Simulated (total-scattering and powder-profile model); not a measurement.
# G(r) of TiI₃ with X-rays and with neutrons

TiI₃ (space group C2/c, No. 15), a = 12.834 Å, b = 7.397 Å, c = 6.516 Å and β = 90.1° (computed by DFT). Both functions were computed from this structure, cut at Q = 27 Å⁻¹.

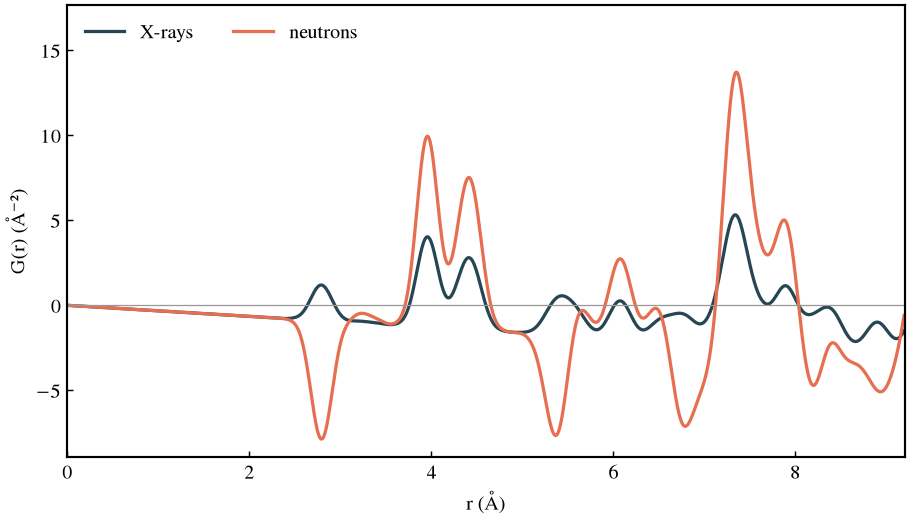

Every pair of atoms contributes at the same distance to both curves, but not with the same weight, since it counts by the product of what both atoms scatter. Ti–I pairs, nearest at 2.79 Å, have a weight of 0.57 with X-rays and −1.89 with neutrons (1 would be a pair of average scatterers). With a negative weight such pairs lower the curve where they lie. X-rays weigh atoms by their electrons (I 53 and Ti 22), neutrons by nuclear scattering lengths (I 5.3 fm and Ti −3.4 fm). Whether TiI₃ takes this structure at room conditions isn't tested here.
